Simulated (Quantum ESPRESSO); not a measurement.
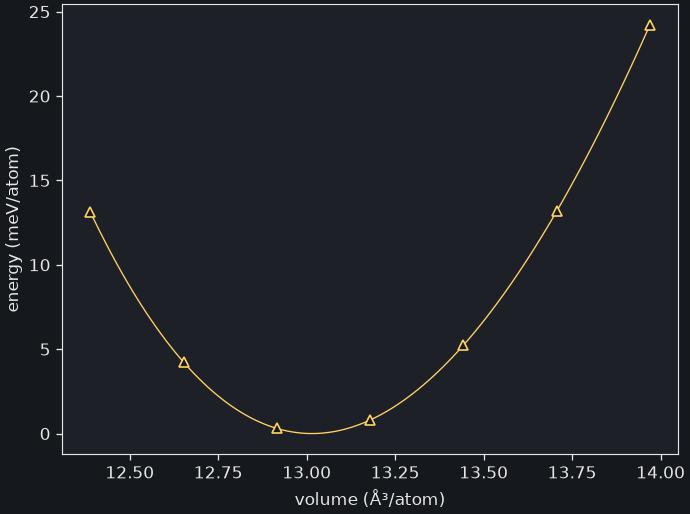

The plot gives the computed energy against volume for LiRh, space group P-6m2 (No. 187).

The given structure:
```
CELL_PARAMETERS angstrom
2.65230 0.00000 0.00000
-1.32615 2.29696 0.00000
0.00000 0.00000 4.32660
ATOMIC_POSITIONS crystal
Rh 0.66667 0.33333 0.00000
Li 0.00000 0.00000 0.50000
```

How it was computed, with Quantum ESPRESSO 7.5: plane-wave DFT, no spin polarisation; energies at scaled volumes of the given cell, shape and fractions fixed, counted from the fit's minimum, third-order Birch-Murnaghan fit. Level: r2SCAN.

k mesh 8×8×4; occupations Fermi–Dirac; smearing width 0.05 eV; potentials SG15 PBE 1.2; wave cutoff 952.4 eV; density cutoff 3810 eV.

This calculation gives: equilibrium volume 13.02 Å³/atom and bulk modulus 127 GPa.

Now Li is replaced by Ag on all its sites, which gives AgRh in the same structure. The second calculation uses k mesh 7×7×4. How do these quantities change?

The equilibrium volume rises from 13.02 to 15.32 Å³/atom (+18 %) and the bulk modulus rises from 127 to 177 GPa (+39 %).

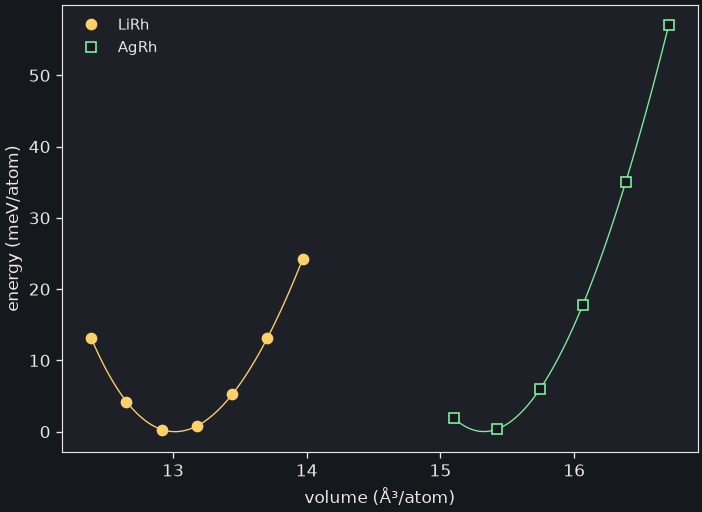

The two results together.

For both, limits of the calculation: coarse k mesh; potentials made for another functional; shape and atomic fractions are frozen while scaling, which makes layered, chain and framework solids too stiff.

V0 and the bulk modulus come from third-order Birch–Murnaghan fits.

Of two timed runs behind this (r2SCAN equation of state; inputs of 2 atoms), the shorter took 4.8 min of wall time and the longer 43 min, on 2 MPI ranks of AMD EPYC 7571 or AMD EPYC 9R45 (Zen 5). Launch command: `OMP_NUM_THREADS=1 mpirun -n 2 pw.x -nk 2 -in pw.in > pw.out`. The hosts were shared, so the times are rough.
